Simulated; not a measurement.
# RbYb4Al: a trial structure relaxed, part 2 of 3

Aim: relax a trial structure of RbYb4Al and see where it ends.

DFT PBE, scalar-relativistic, plane waves, PAW.

**3. Rough relaxation on the coarse mesh**

input.yaml: that of step 2 with these lines changed.

```diff
@@ -25 +25,6 @@
   eigenvalues: true
+relax:
+  adjacent_minimum: "off"
+  f_tol: 0.04
+  max_steps: 70
+  cell: { stress_tol: 0.4 }
```

On the command line:

```sh
> dft run input.yaml --threads 1 --pin off --max-ram 2560MiB --backend cpu --events-out ev --progress --plain --runs-dir out
```

Log:

```text
Warning: RAYON_NUM_THREADS=1 ignored (pool sized by the plan → 1); use --threads N
Engine: dft, aarch64-unknown-linux-gnu
Pseudopotentials: kind: paw
Pseudopotential: Rb, paw, valence charge 9, recommended cutoff 420 eV (normal), Rb.paw
Pseudopotential: Yb, paw, valence charge 24, recommended cutoff 420 eV (normal), Yb.paw
Pseudopotential: Al, paw, valence charge 3, recommended cutoff 420 eV (normal), Al.paw
Functional definition: PBE
  parameter kappa = 0.804
  parameter beta = 0.06672455060314922
  exchange = pbe_x(kappa = kappa, mu = beta*pi^2/3)
  correlation = pbe_c(beta = beta)
Crystal: 6 atoms, lattice volume = 136.267 Å³
Basis set: ecut = 420 eV, 2685 PW (Γ), exchange–correlation on 80×80×80 points (8 copies of the dense FFT grid, shifted against one another)
Bands: 65, of which v1, the nominal top of the filled ones, is band 54 counted from 1 (53 counted from 0)
Symmetry: 24 space group operations
Space group: F-43m (ITA 216), of the structure as read, at distance tolerance 5.1e-5 Å
k-points: 8 of 64 (time reversal used)
Non-local potential: Rb, projectors of the file, l = 0: 3, l = 1: 2, l = 2: 2
Non-local potential: Yb, projectors of the file, l = 0: 3, l = 1: 2, l = 2: 2, l = 3: 3
Non-local potential: Al, projectors of the file, l = 0: 2, l = 1: 2, l = 2: 1
PAW form: soft (Blöchl's): semilocal exchange-correlation on the pseudo side does not see the compensation charge
PAW one-centre angular grid: Rb, 110 points (default); XC on 64 Gauss nodes
PAW one-centre angular grid: Yb, 590 points (default); XC on 64 Gauss nodes
PAW one-centre angular grid: Al, 110 points (default); XC on 64 Gauss nodes
Initial density: superposition of atomic densities (neutral atoms: chi_scale 0, normalization atom), corrected by the library's trained network
Initial wavefunctions: pseudopotential atomic-orbital guess
Functional: x = pbe(κ = 0.804, μ = 0.2195149727645171), c = pbe(β = 0.06672455060314922)
SCF iter   1: F=—  HF=-58979.196931 eV  |F-HF|=—  |Δ(HF+E_count)|=         —  Δρ=1.06e-2  dr2=2.40e-1  ethr=1.77e-3  ⟨swp⟩=7.2  Hψ=2357  notcnv=0
preconditioner: auto → Kerker (q_TF=auto, 2.625 Å⁻¹)  [metal: Δε(μ)=0.067 eV  Ē_g=9.575 eV  σ=0.100 eV  W_gap=0.34  n_scr=50 (ndim 8)  ℏωp=31.8 eV  f_vac=0.000  D(μ)=8.09/eV (n_scr^D=64)]
SCF iter   2: F=—  HF=-58979.162283 eV  |F-HF|=—  |Δ(HF+E_count)|=   3.46e-2  Δρ=5.78e-3  dr2=8.79e-2  ethr=2.22e-4  ⟨swp⟩=2.0  Hψ=974  notcnv=0  defer=1
SCF iter   3: F=—  HF=-58979.146919 eV  |F-HF|=—  |Δ(HF+E_count)|=   1.54e-2  Δρ=2.38e-3  dr2=1.26e-2  ethr=8.14e-5  ⟨swp⟩=2.0  Hψ=556  notcnv=0  defer=1
SCF iter   4: F=—  HF=-58979.146387 eV  |F-HF|=—  |Δ(HF+E_count)|=   5.31e-4  Δρ=3.88e-4  dr2=3.18e-4  ethr=1.17e-5  ⟨swp⟩=2.1  Hψ=800  notcnv=0  defer=1
SCF iter   5: F=—  HF=-58979.146341 eV  |F-HF|=—  |Δ(HF+E_count)|=   4.59e-5  Δρ=2.01e-4  dr2=1.94e-4  ethr=2.94e-7  ⟨swp⟩=2.0  Hψ=903  notcnv=0  defer=1
SCF iter   6: F=—  HF=-58979.146306 eV  |F-HF|=—  |Δ(HF+E_count)|=   3.53e-5  Δρ=5.72e-5  dr2=8.26e-6  ethr=1.79e-7  ⟨swp⟩=2.1  Hψ=761  notcnv=0  defer=1
SCF iter   7: F=—  HF=-58979.146325 eV  |F-HF|=—  |Δ(HF+E_count)|=   1.90e-5  Δρ=2.67e-5  dr2=1.83e-6  ethr=7.65e-9  ⟨swp⟩=2.0  Hψ=938  notcnv=0  defer=3
SCF iter   8: F=—  HF=-58979.146325 eV  |F-HF|=—  |Δ(HF+E_count)|=   3.25e-7  Δρ=7.84e-6  dr2=8.51e-8  ethr=9.26e-11  ⟨swp⟩=12.2  Hψ=3747  notcnv=0
SCF iter   9: F=-58979.146325 eV  HF=-58979.146325 eV  |F-HF|=2.68e-9  |Δ(HF+E_count)|=   1.08e-8  Δρ=2.58e-6  dr2=8.45e-9  ethr=7.88e-11  ⟨swp⟩=5.1  Hψ=2297  notcnv=0
SCF 1 converged in 9 iterations: F = -58979.146325 eV  dr2 = 8.45e-9
relax step   1: F+E_penalty+E_count = -58979.14632456 eV  Δ(F+E_penalty+E_count) = +0.000e0 eV  max|allowed force component| = 4.313e-1 eV/Å  Δτ_max = 0.0000 Å  P = +17.617 GPa  Ω = 136.267 Å³  (9 SCF iters, dr2 threshold 1.00e-7 eV, accepted)
Crystal: 6 atoms, lattice volume = 157.187 Å³
Basis set: ecut = 420 eV, 3119 PW (Γ), exchange–correlation on 80×80×80 points (8 copies of the dense FFT grid, shifted against one another)
Initial density: handed on by an earlier stage of this run
Initial wavefunctions: those handed on with the density
iter 1 solved again at ethr=1.65e-3 eV; its pass at ethr=3.10e-3 eV (dr2=1.79e0 eV) is discarded
SCF iter   1: F=—  HF=-58981.261158 eV  |F-HF|=—  |Δ(HF+E_count)|=         —  Δρ=3.69e-2  dr2=1.78e0  ethr=1.65e-3  ⟨swp⟩=1.2  Hψ=3396  notcnv=0
preconditioner: auto → Kerker (q_TF=auto, 2.563 Å⁻¹)  [metal: Δε(μ)=0.032 eV  Ē_g=9.655 eV  σ=0.100 eV  W_gap=0.18  n_scr=58 (ndim 8)  ℏωp=29.6 eV  f_vac=0.000  D(μ)=7.71/eV (n_scr^D=64)]
SCF iter   2: F=—  HF=-58980.957916 eV  |F-HF|=—  |Δ(HF+E_count)|=   3.03e-1  Δρ=7.25e-3  dr2=1.87e-1  ethr=1.65e-3  ⟨swp⟩=3.0  Hψ=917  notcnv=0
preconditioner: auto → Resta (q_TF=auto, 2.563 Å⁻¹)  ε∞=11.0  [insulator: Δε(μ)=0.119 eV  Ē_g=9.387 eV  σ=0.100 eV  W_gap=0.52  n_scr=58 (ndim 8)  ℏωp=29.6 eV  f_vac=0.000  D(μ)=8.65/eV (n_scr^D=64)  ε∞_Penn≈11.0]
SCF iter   3: F=—  HF=-58980.919445 eV  |F-HF|=—  |Δ(HF+E_count)|=   3.85e-2  Δρ=3.30e-3  dr2=4.87e-2  ethr=1.74e-4  ⟨swp⟩=3.2  Hψ=1130  notcnv=0  defer=6
SCF iter   4: F=—  HF=-58980.906376 eV  |F-HF|=—  |Δ(HF+E_count)|=   1.31e-2  Δρ=1.66e-3  dr2=1.16e-2  ethr=4.51e-5  ⟨swp⟩=2.6  Hψ=1122  notcnv=0  defer=6
SCF iter   5: F=—  HF=-58980.903880 eV  |F-HF|=—  |Δ(HF+E_count)|=   2.50e-3  Δρ=9.31e-4  dr2=2.04e-3  ethr=1.07e-5  ⟨swp⟩=2.6  Hψ=1016  notcnv=0  defer=6
SCF iter   6: F=—  HF=-58980.903476 eV  |F-HF|=—  |Δ(HF+E_count)|=   4.04e-4  Δρ=2.07e-4  dr2=9.01e-5  ethr=1.89e-6  ⟨swp⟩=2.2  Hψ=916  notcnv=0  defer=6
SCF iter   7: F=—  HF=-58980.903503 eV  |F-HF|=—  |Δ(HF+E_count)|=   2.72e-5  Δρ=2.89e-4  dr2=1.21e-4  ethr=8.34e-8  ⟨swp⟩=3.0  Hψ=1372  notcnv=0  defer=7
SCF iter   8: F=—  HF=-58980.903489 eV  |F-HF|=—  |Δ(HF+E_count)|=   1.39e-5  Δρ=4.77e-5  dr2=2.02e-6  ethr=8.34e-8  ⟨swp⟩=2.6  Hψ=1082  notcnv=0  defer=11
SCF iter   9: F=—  HF=-58980.903489 eV  |F-HF|=—  |Δ(HF+E_count)|=   4.43e-7  Δρ=2.22e-5  dr2=6.24e-7  ethr=5.56e-10  ⟨swp⟩=15.2  Hψ=3807  notcnv=0
SCF iter  10: F=-58980.903489 eV  HF=-58980.903489 eV  |F-HF|=2.52e-8  |Δ(HF+E_count)|=   3.76e-8  Δρ=2.92e-6  dr2=1.37e-8  ethr=5.56e-10  ⟨swp⟩=5.0  Hψ=2290  notcnv=0
SCF 2 converged in 10 iterations: F = -58980.903489 eV  dr2 = 1.37e-8
relax step   2: F+E_penalty+E_count = -58980.90348871 eV  Δ(F+E_penalty+E_count) = -1.757e0 eV  max|allowed force component| = 1.734e-1 eV/Å  Δτ_max = 0.0438 Å  P = +9.612 GPa  Ω = 157.187 Å³  energy of the carried Pulay correction = -4.617e-3 eV  (10 SCF iters, dr2 threshold 6.00e-7 eV, accepted)
Crystal: 6 atoms, lattice volume = 180.104 Å³
Basis set: ecut = 420 eV, 3527 PW (Γ), exchange–correlation on 80×80×80 points (8 copies of the dense FFT grid, shifted against one another)
iter 1 solved again at ethr=1.16e-3 eV; its pass at ethr=3.10e-3 eV (dr2=1.25e0 eV) is discarded
SCF iter   1: F=—  HF=-58982.135757 eV  |F-HF|=—  |Δ(HF+E_count)|=         —  Δρ=2.91e-2  dr2=1.24e0  ethr=1.16e-3  ⟨swp⟩=1.1  Hψ=3394  notcnv=0
preconditioner: auto → Kerker (q_TF=auto, 2.505 Å⁻¹)  [metal: Δε(μ)=0.011 eV  Ē_g=8.976 eV  σ=0.100 eV  W_gap=0.06  n_scr=58 (ndim 8)  ℏωp=27.4 eV  f_vac=0.000  D(μ)=8.29/eV (n_scr^D=64)]
SCF iter   2: F=—  HF=-58981.932254 eV  |F-HF|=—  |Δ(HF+E_count)|=   2.04e-1  Δρ=5.46e-3  dr2=1.29e-1  ethr=1.15e-3  ⟨swp⟩=3.0  Hψ=918  notcnv=0
SCF iter   3: F=—  HF=-58981.912722 eV  |F-HF|=—  |Δ(HF+E_count)|=   1.95e-2  Δρ=2.52e-3  dr2=4.37e-2  ethr=1.19e-4  ⟨swp⟩=2.4  Hψ=1105  notcnv=0
SCF iter   4: F=—  HF=-58981.903660 eV  |F-HF|=—  |Δ(HF+E_count)|=   9.06e-3  Δρ=1.55e-3  dr2=2.03e-2  ethr=4.05e-5  ⟨swp⟩=2.0  Hψ=878  notcnv=0
SCF iter   5: F=—  HF=-58981.898628 eV  |F-HF|=—  |Δ(HF+E_count)|=   5.03e-3  Δρ=1.03e-3  dr2=4.31e-3  ethr=1.88e-5  ⟨swp⟩=2.0  Hψ=749  notcnv=0
SCF iter   6: F=—  HF=-58981.897651 eV  |F-HF|=—  |Δ(HF+E_count)|=   9.77e-4  Δρ=5.07e-4  dr2=5.51e-4  ethr=3.99e-6  ⟨swp⟩=2.1  Hψ=919  notcnv=0
SCF iter   7: F=—  HF=-58981.897528 eV  |F-HF|=—  |Δ(HF+E_count)|=   1.22e-4  Δρ=2.16e-4  dr2=8.23e-5  ethr=5.11e-7  ⟨swp⟩=2.2  Hψ=869  notcnv=0  defer=4
SCF iter   8: F=—  HF=-58981.897512 eV  |F-HF|=—  |Δ(HF+E_count)|=   1.59e-5  Δρ=5.71e-5  dr2=6.91e-6  ethr=7.62e-8  ⟨swp⟩=3.0  Hψ=1229  notcnv=0  defer=4
SCF iter   9: F=—  HF=-58981.897512 eV  |F-HF|=—  |Δ(HF+E_count)|=   7.48e-7  Δρ=3.51e-5  dr2=2.22e-6  ethr=6.40e-9  ⟨swp⟩=3.2  Hψ=1298  notcnv=0  defer=4
SCF iter  10: F=-58981.897511 eV  HF=-58981.897511 eV  |F-HF|=4.13e-7  |Δ(HF+E_count)|=   2.88e-7  Δρ=1.70e-5  dr2=3.97e-7  ethr=5.56e-10  ⟨swp⟩=11.9  Hψ=3827  notcnv=0
SCF 3 converged in 10 iterations: F = -58981.897511 eV  dr2 = 3.97e-7
relax step   3: F+E_penalty+E_count = -58981.89751098 eV  Δ(F+E_penalty+E_count) = -9.940e-1 eV  max|allowed force component| = 2.151e-2 eV/Å  Δτ_max = 0.0172 Å  P = +4.636 GPa  Ω = 180.104 Å³  energy of the carried Pulay correction = -8.981e-3 eV  (10 SCF iters, dr2 threshold 6.00e-7 eV, accepted)
[... 15 lines left out ...]
relax step   4: F+E_penalty+E_count = -58982.31784573 eV  Δ(F+E_penalty+E_count) = -4.203e-1 eV  max|allowed force component| = 2.378e-2 eV/Å  Δτ_max = 0.0037 Å  P = +0.913 GPa  Ω = 205.188 Å³  energy of the carried Pulay correction = -1.310e-2 eV  (10 SCF iters, dr2 threshold 6.00e-7 eV, accepted)
[... 15 lines left out ...]
relax step   5: F+E_penalty+E_count = -58982.33506823 eV  Δ(F+E_penalty+E_count) = -1.722e-2 eV  max|allowed force component| = 2.329e-3 eV/Å  Δτ_max = 0.0029 Å  P = -0.125 GPa  Ω = 212.447 Å³  energy of the carried Pulay correction = -1.418e-2 eV  (10 SCF iters, dr2 threshold 6.00e-7 eV, accepted)
[... 13 lines left out ...]
relax step   6: F+E_penalty+E_count = -58982.45772762 eV  Δ(F+E_penalty+E_count) = -1.227e-1 eV  max|allowed force component| = 2.801e-4 eV/Å  Δτ_max = 0.0000 Å  P = +1.075 GPa  Ω = 212.447 Å³  stress off target by 1.08e0 GPa  SCF on the basis re-selected at this cell (its energy is not comparable with the rows above)  (8 SCF iters)
[... 14 lines left out ...]
relax step   7: F+E_penalty+E_count = -58982.49430464 eV  Δ(F+E_penalty+E_count) = -3.658e-2 eV  max|allowed force component| = 1.518e-3 eV/Å  Δτ_max = 0.0005 Å  P = +0.507 GPa  Ω = 220.292 Å³  energy of the carried Pulay correction = -1.767e-3 eV  (8 SCF iters, dr2 threshold 6.00e-7 eV, accepted)
[... 13 lines left out ...]
relax step   8: F+E_penalty+E_count = -58982.50513705 eV  Δ(F+E_penalty+E_count) = -1.083e-2 eV  max|allowed force component| = 3.857e-3 eV/Å  Δτ_max = 0.0004 Å  P = +0.020 GPa  Ω = 228.174 Å³  energy of the carried Pulay correction = -3.539e-3 eV  (8 SCF iters, dr2 threshold 6.00e-7 eV, accepted)
Basis set: ecut = 420 eV, 4477 PW (Γ), exchange–correlation on 96×96×96 points (8 copies of the dense FFT grid, shifted against one another)
iter 1 solved again at ethr=1.15e-6 eV; its pass at ethr=3.10e-3 eV (dr2=1.25e-3 eV) is discarded
SCF iter   1: F=—  HF=-58982.509336 eV  |F-HF|=—  |Δ(HF+E_count)|=         —  Δρ=8.47e-5  dr2=3.05e-6  ethr=1.15e-6  ⟨swp⟩=3.6  Hψ=3722  notcnv=0
eigensolver tolerance schedule: the retry pair's looser diagonalisation over-reported the residual by 408.25 of it (diagonalisation noise at 0.18 of the residual, at the tolerance the schedule requests for it); recorded, not acted on — ethr = c·dr2/N_el stays at c = 1.0e-1
preconditioner: auto → Kerker (q_TF=auto, 2.409 Å⁻¹)  [metal: Δε(μ)=0.085 eV  Ē_g=2.955 eV  σ=0.100 eV  W_gap=0.43  n_scr=58 (ndim 8)  ℏωp=21.1 eV  f_vac=0.000  D(μ)=8.41/eV (n_scr^D=58)]
SCF iter   2: F=—  HF=-58982.509181 eV  |F-HF|=—  |Δ(HF+E_count)|=   1.55e-4  Δρ=6.49e-5  dr2=5.73e-6  ethr=2.82e-9  ⟨swp⟩=3.2  Hψ=1364  notcnv=0
SCF iter   3: F=—  HF=-58982.509180 eV  |F-HF|=—  |Δ(HF+E_count)|=   1.19e-6  Δρ=1.65e-5  dr2=7.26e-7  ethr=2.82e-9  ⟨swp⟩=2.0  Hψ=915  notcnv=0
SCF iter   4: F=—  HF=-58982.509180 eV  |F-HF|=—  |Δ(HF+E_count)|=   1.85e-7  Δρ=6.74e-6  dr2=1.19e-7  ethr=6.72e-10  ⟨swp⟩=2.0  Hψ=846  notcnv=0
SCF iter   5: F=—  HF=-58982.509180 eV  |F-HF|=—  |Δ(HF+E_count)|=   1.20e-8  Δρ=1.41e-6  dr2=4.42e-9  ethr=1.10e-10  ⟨swp⟩=2.6  Hψ=960  notcnv=0
SCF iter   6: F=-58982.509180 eV  HF=-58982.509180 eV  |F-HF|=1.02e-10  |Δ(HF+E_count)|=  9.75e-10  Δρ=4.75e-7  dr2=1.02e-9  ethr=3.56e-12  ⟨swp⟩=7.5  Hψ=2694  notcnv=0
SCF 9 converged in 6 iterations: F = -58982.509180 eV  dr2 = 1.02e-9
relax step   9: F+E_penalty+E_count = -58982.50918027 eV  Δ(F+E_penalty+E_count) = -4.043e-3 eV  max|allowed force component| = 3.969e-3 eV/Å  Δτ_max = 0.0000 Å  P = +0.028 GPa  Ω = 228.174 Å³  stress off target by 2.84e-2 GPa  SCF on the basis re-selected at this cell (its energy is not comparable with the rows above)  (6 SCF iters)
basis re-selected at this cell: Δ(F+E_penalty+E_count) = -4.043e-3 eV, ΔP = +0.008 GPa vs the last step (what re-selecting the basis moved, of the pressure what is left beyond the Pulay correction that the steps carried, after the strain that the cell walked since its last selection, with what the two solves' SCF thresholds leave and, on support functions, any second-order correction that the steps lacked; it is no measure of the basis error at this ecutwfc). The dense FFT grid was sized anew with the basis: this SCF ran on 48×48×48 points, the steps before it on 45×45×45, so part of this shift can come from that change (see relax.cell in the input reference). This SCF's stress stands 2.84e-2 GPa from its target on what of the cell is left free (relax.cell.stress_tol is 4.00e-1 GPa) and its largest allowed force component is 3.97e-3 eV/Å (relax.f_tol is 4.00e-2 eV/Å): within both
SCF converged after 6 iterations
Free energy (F): -58982.509180 eV
Harris-Foulkes:  -58982.509180 eV  (|F-HF|=1.02e-10)
Internal energy: -58982.467133 eV  (E = F + TS)
E sigma→0 (E₀):  -58982.488157 eV
Entropy (-TS):   -0.042047 eV (-7.008 meV/atom)
Fermi energy:    7.981867 eV
--- Per-component energies (eV) ---
  E_band       = -299.153555
  E_kinetic    = 1625.141403
  E_local      = -30407.102291  (includes V_loc(G=0)·N_el)
  E_nonlocal   = 2394.470538
  E_hartree    = 13321.544531
  E_xc         = -817.736815
  E_vxc        = -971.627839  (∫ρ·V_xc dr)
  E_paw        = -32506.484861  (= ΣΔE_a)
  E_vpaw       = 416.876299  (= ΣTr[D̂ρ^β])
  E_aug_tail   = 0.000009  (compensation charges beyond the density's cutoff)
  E_ewald      = -12592.299647
  E_smearing   = -0.042047  (= −TS)
  E_closure    = -0.000000  (closes the sum)
  Σ components = -58982.509180   (vs F -58982.509180, Δ=0.00e0)
--- Forces (eV/Å), atoms counted from 1 ---
  atom   1  Rb    -0.00000000    -0.00000000    -0.00000000
  atom   2  Yb     0.00396896    -0.00396896    -0.00396896
  atom   3  Yb     0.00396896     0.00396896     0.00396896
  atom   4  Yb    -0.00396896     0.00396896    -0.00396896
  atom   5  Yb    -0.00396896    -0.00396896     0.00396896
  atom   6  Al    -0.00000000    -0.00000000     0.00000000
  max |Σ_I F_I| component: 4.58e-17 eV/Å
--- Stress (GPa, compression-positive) ---
        0.028401      -0.000000      -0.000000
       -0.000000       0.028401       0.000000
       -0.000000       0.000000       0.028401
  P = ⅓ Tr σ = 0.0284 GPa (0.284 kbar)
--- Band table (eV; the first three rows and the last of 8) ---
  k-point 0: bands = ["-43.6882", "-43.6558", "-43.6558", "-43.6558", "-19.6852", "-16.4794", "-16.2255", "-16.2255", "-16.2255", "-16.1497", "-16.1497", "-15.9439", "-15.9439", "-15.9439", "-15.8570", "-15.8570", "-15.8570", "-3.8565", "-3.8565", "-3.8565", "2.7624", "5.3667", "7.1492", "7.1492", "7.1492", "7.4374", "7.4902", "7.4902", "7.4902", "7.5168", "7.5168", "7.5168", "7.5298", "7.5298", "7.5651", "7.5651", "7.5651", "7.6028", "7.6137", "7.6137", "7.6292", "7.6292", "7.6292", "7.6326", "7.6326", "7.6326", "7.6514", "7.6514", "7.6514", "7.6881", "7.6881", "7.6881", "7.6980", "7.6980", "7.6980", "7.7044", "8.4046", "9.2906", "9.2906", "9.2906", "9.5123", "9.5123", "9.9332", "10.1373", "10.1373"]
  k-point 1: bands = ["-43.6849", "-43.6591", "-43.6558", "-43.6558", "-19.6853", "-16.4302", "-16.2062", "-16.2052", "-16.2052", "-16.1336", "-16.1336", "-15.9741", "-15.9741", "-15.9438", "-15.9326", "-15.8652", "-15.8652", "-3.8620", "-3.8562", "-3.8562", "3.0909", "5.0913", "6.8480", "7.1294", "7.1294", "7.4135", "7.4683", "7.5114", "7.5114", "7.5150", "7.5150", "7.5175", "7.5386", "7.5386", "7.5637", "7.5821", "7.5821", "7.6049", "7.6049", "7.6173", "7.6173", "7.6289", "7.6289", "7.6303", "7.6352", "7.6537", "7.6561", "7.6692", "7.6692", "7.6833", "7.6870", "7.6870", "7.7009", "7.7053", "7.8425", "7.8425", "8.9131", "9.2799", "9.2799", "9.3544", "9.6284", "9.6284", "9.7481", "10.0870", "10.0870"]
  k-point 2: bands = ["-43.6804", "-43.6636", "-43.6558", "-43.6558", "-19.6854", "-16.3771", "-16.1907", "-16.1907", "-16.1259", "-16.0761", "-16.0761", "-16.0731", "-16.0426", "-16.0426", "-15.9438", "-15.8706", "-15.8706", "-3.8674", "-3.8559", "-3.8559", "3.6180", "4.5731", "6.7370", "7.1024", "7.1024", "7.4098", "7.4674", "7.5149", "7.5208", "7.5208", "7.5242", "7.5242", "7.5534", "7.5580", "7.5580", "7.5833", "7.5833", "7.5973", "7.5973", "7.6075", "7.6075", "7.6289", "7.6289", "7.6393", "7.6411", "7.6562", "7.6562", "7.6654", "7.6679", "7.6768", "7.6866", "7.6866", "7.6986", "7.9182", "8.0580", "8.0580", "8.4313", "9.3111", "9.3111", "9.6042", "9.7843", "9.7843", "9.9529", "9.9529", "10.2336"]
  k-point 7: bands = ["-43.6746", "-43.6694", "-43.6558", "-43.6558", "-19.6855", "-16.2744", "-16.2375", "-16.1583", "-16.1487", "-16.0905", "-16.0811", "-16.0574", "-16.0561", "-15.9856", "-15.9840", "-15.9071", "-15.9065", "-3.8629", "-3.8600", "-3.8586", "3.8215", "5.2763", "5.4809", "6.3392", "7.4175", "7.4566", "7.4642", "7.4989", "7.5324", "7.5395", "7.5464", "7.5479", "7.5500", "7.5646", "7.5655", "7.5671", "7.5829", "7.5919", "7.6006", "7.6058", "7.6072", "7.6236", "7.6279", "7.6337", "7.6367", "7.6406", "7.6553", "7.6615", "7.6733", "7.6764", "7.6813", "7.6844", "7.9053", "8.1287", "8.2957", "8.3567", "9.1616", "9.2003", "9.2320", "9.3082", "9.6001", "9.8744", "10.0656", "10.4723", "10.7568"]
--- Relaxed structure (7 steps of the walk, 7 accepted, 2 SCFs on fresh bases) ---
  F+E_penalty+E_count = -58982.50918027 eV   max|allowed force component| = 3.969e-3 eV/Å   (the final SCF, on the basis selected at the relaxed cell)
  cell:  # Å, volume = 228.1737 Å³
    - [-2.8774487357844162e-33, 4.850038286533262, 4.850038286533262]
    - [4.850038286533262, 4.8683878432858876e-33, 4.850038286533262]
    - [4.850038286533262, 4.850038286533262, 7.135830387550365e-33]
  atoms:
    - { symbol: Rb, position: [0.75, 0.75, 0.75] }
    - { symbol: Yb, position: [0.8795866272508881, 0.373471124249704, 0.37347112424970397] }
    - { symbol: Yb, position: [0.373471124249704, 0.373471124249704, 0.373471124249704] }
    - { symbol: Yb, position: [0.373471124249704, 0.8795866272508881, 0.37347112424970397] }
    - { symbol: Yb, position: [0.373471124249704, 0.373471124249704, 0.8795866272508881] }
    - { symbol: Al, position: [-3.0527279945542757e-19, 1.659094493226427e-19, 6.193965733874879e-20] }
```

Wall time 3.2 min (1 thread of Arm Neoverse N1, shared host); peak memory 0.48 GiB.

Relaxation path:

```csv
step,E - E(step 1) (eV/cell),largest force component (eV/Å),pressure (GPa),volume (Å³)
1,0.0000,0.4313,17.62,136.27
2,-1.7572,0.1734,9.61,157.19
3,-2.7512,0.0215,4.64,180.10
4,-3.1715,0.0238,0.91,205.19
5,-3.1887,0.0023,-0.13,212.45
6,-3.3114,0.0003,1.08,212.45
7,-3.3480,0.0015,0.51,220.29
8,-3.3588,0.0039,0.02,228.17
9,-3.3629,0.0040,0.03,228.17
```

Step 1 is the start. Steps 6, 9 each repeat the geometry before them on a plane-wave basis chosen anew, so the energy can jump there without any move.

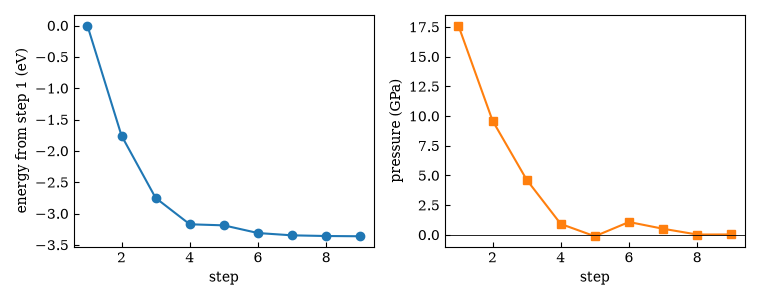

Energy and pressure along the relaxation.

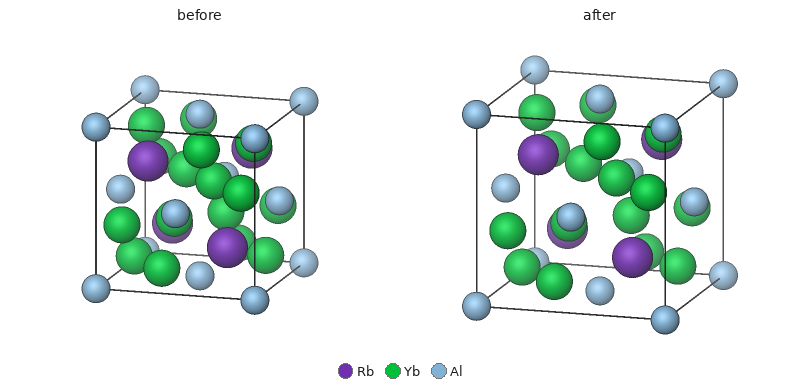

Before and after, at one scale.

Lengths and angles in the start's conventional setting:

|  | before | after | change |
| --- | --- | --- | --- |
| a (Å) | 8.169 | 9.700 | +18.7 % |
| b (Å) | 8.169 | 9.700 | +18.7 % |
| c (Å) | 8.169 | 9.700 | +18.7 % |
| volume (Å³/atom) | 22.71 | 38.03 | +67.4 % |
| shortest distance (Å) | 2.879 | 3.388 | +17.7 % |
| space group (0.01 Å) | F-43m | F-43m | same |

Forces and stress were held to the start's 24 operations: a distortion of lower symmetry was not tested.

(Part 2 of 3 ends here.)
